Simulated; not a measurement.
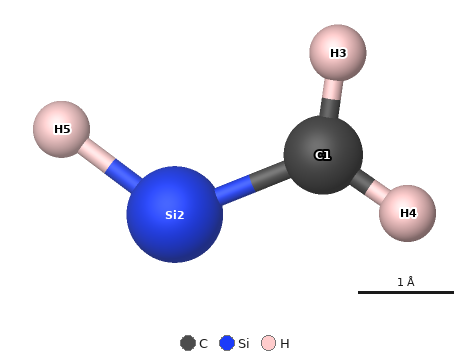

**Figure 1.** The input geometry (ball-and-stick view, seen on its broad side; atoms are numbered from 1 in the order of the input). Bond lengths as drawn: C–H 1.08 to 1.09 Å, C–Si 1.70 Å and H–Si 1.50 Å.

**Run report: CH₃Si, single-point calculation**

System: CH₃Si, multiplicity 2, SMILES C=[SiH].
Method: UKS PBE-D4/def2-TZVPP.

The geometry is a minimum found at another level. The geometry comes from this level: PBE0-D4/def2-TZVP.

Input:
```yaml
crystal:
  periodic: [false, false, false]
  atoms:
    - {symbol: C, position_ang: [-0.294416, -0.592700, -0.030669]}
    - {symbol: Si, position_ang: [0.683439, 0.698241, -0.561855]}
    - {symbol: H, position_ang: [-0.804524, -0.536864, 0.927815]}
    - {symbol: H, position_ang: [-0.450461, -1.499816, -0.601030]}
    - {symbol: H, position_ang: [0.865962, 1.931138, 0.265738]}
basis:
  gaussian: {orbitals: def2-TZVPP}
magnetization: {spin_polarized: true, initial_magnetization: 1}
hamiltonian: {xc: pbe, dispersion: d4}
```

Launched with:
```bash
dft run in.yaml --threads 2 --pin off --events-out ev --progress --plain --max-ram 4352MiB
```

What the program printed:
```
Functional definition: PBE
  name "PBE"
  cite "Perdew, Burke & Ernzerhof, Phys. Rev. Lett. 77, 3865 (1996) doi:10.1103/PhysRevLett.77.3865"
  parent pbe
  parameter kappa = 0.804
  parameter beta = 0.06672455060314922
  exchange = pbe_x(kappa = kappa, mu = beta*pi^2/3)
  correlation = pbe_c(beta = beta)
645 factors; their error is unknown
mean field evaluation 1: about -8941.3058 eV, gradient 5.3e1 eV
mean field evaluation 2: about -8873.3622 eV, gradient 9.4e1 eV
mean field evaluation 4: about -8954.9337 eV, gradient 8.8e0 eV
mean field evaluation 8: about -8955.5436 eV, gradient 1.7e-1 eV
mean field evaluation 16: about -8955.5227 eV, gradient 6.3e-4 eV
mean field -8955.52266152 eV, -329.1093875395 hartree, gradient 4.3e-5 eV, S^2 0.764390; 1 other end points of the search recorded, 0 dependent functions left out
reference -8955.52269482 eV, -329.1093887633 hartree; 12, 11 occupied and 103, 104 virtual orbitals, 645 factors
Total energy: -8955.58972912 eV, -329.1118522285 hartree
```

Results in brief:

```json
{"quantity": "outcome", "value": "converged"}
{"quantity": "total energy", "value": "−8955.5897 eV"}
{"quantity": "mean-field energy", "value": "−8955.5227 eV"}
{"quantity": "dispersion energy", "value": "−0.0670 eV"}
{"quantity": "⟨S²⟩", "value": "0.764"}
{"quantity": "SCF solution under orbital rotations", "value": "stable"}
{"quantity": "hardware", "value": "2 threads of Arm Neoverse V2, 23 GiB of memory available, shared host"}
{"quantity": "wall time", "value": "1.4 s (CPU time 2.7 s)"}
{"quantity": "peak memory", "value": "0.16 GiB"}
```
